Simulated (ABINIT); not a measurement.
# The band structure of HfS₂

HfS₂, trigonal, space group P3̄m1 (No. 164), with a = 3.640 Å and c = 6.056 Å. The bands below were calculated in ABINIT with the PBE functional (a plane-wave cutoff of 680 eV). Dots are the computed points. Zero is the top of the valence band.

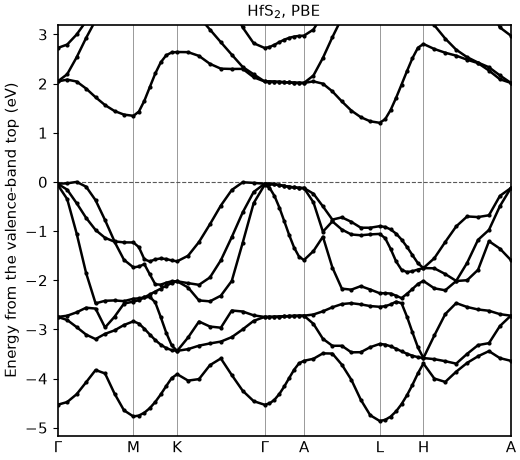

On the lines shown, the highest filled state is between Γ and M (about 25 % of the way from Γ), the lowest empty one at L. That makes an indirect gap of 1.20 eV. Vertical transitions start at 2.00 eV, between Γ and M (about 38 % of the way from Γ). Another maximum, between Γ and K (about 25 % of the way from Γ), lies only 7 meV lower. The top valence bands (6 of them) reach down to −4.9 eV. PBE as a rule gives too small a gap, so the measured one is probably larger. Spin–orbit coupling is left out; with Hf in the crystal it would split and shift some of these bands, gaps included.

Measured cost of this study's runs, whether or not they are used above (ABINIT, PBE, HfS2, 3 atoms, cutoff 25 Ha), all on 4 MPI ranks of Arm Neoverse V1, shared host:

| run | k-mesh | wall time |
| --- | --- | --- |
| SCF | 6×6×4 | 13 s |
| bands | – | 18 s |

Each time is that of one step. Some steps read the files of earlier runs, which need not all be listed here.
